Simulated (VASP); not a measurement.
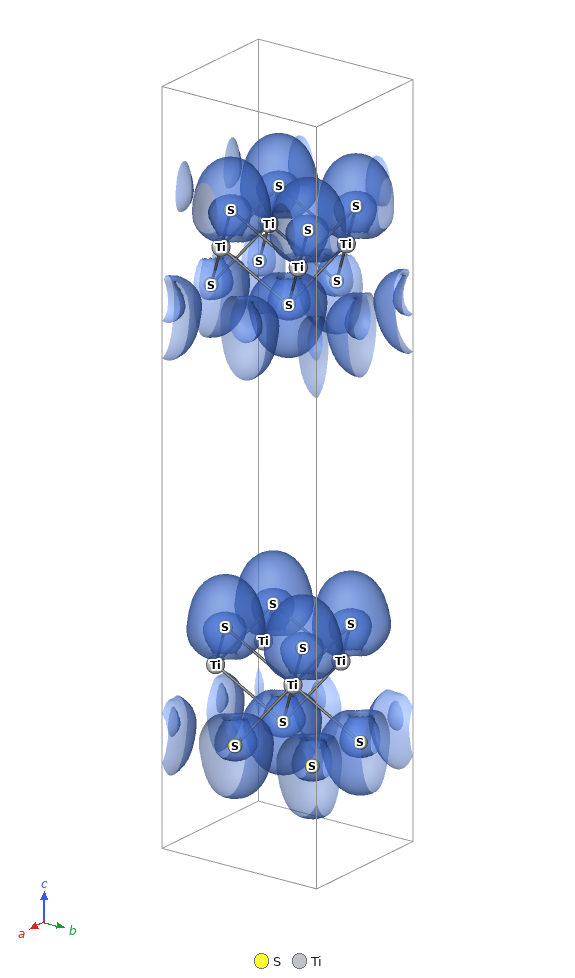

*TiS2 (slab). Isosurface of the ELF at 0.8 (blue), seen slightly off an axis. Only the valence region is drawn (cores and ρ < 0.01 e/Å³ removed). Sticks mark near contacts.*

Computed with VASP, VASP Kohn-Sham DFT of a periodic cell, PBE, VASP PAW PBE potentials, recommended.

In a PAW calculation such maps are meaningful between the atoms, not at the nuclei.

Describe the localisation domains.

At this value the surface marks out four regions wrapped around S (the valence shell of each), counted in one cell of 6 atoms. Counts are for one cell; the picture repeats the cell along the surface. Profiles from the grid: Ti–S (2.43 Å): the ELF peaks at about 0.85 in the valence shell of S, 0.8 Å from its nucleus, and is about 0.50 at the midpoint.

Run time: the VASP run behind this took 5.9 min of wall time on one MPI rank of Intel Xeon Platinum 8488C (Sapphire Rapids). Command: `mpirun -np 1 vasp_std > vasp.out`. The host was shared with other jobs, which can slow a run.
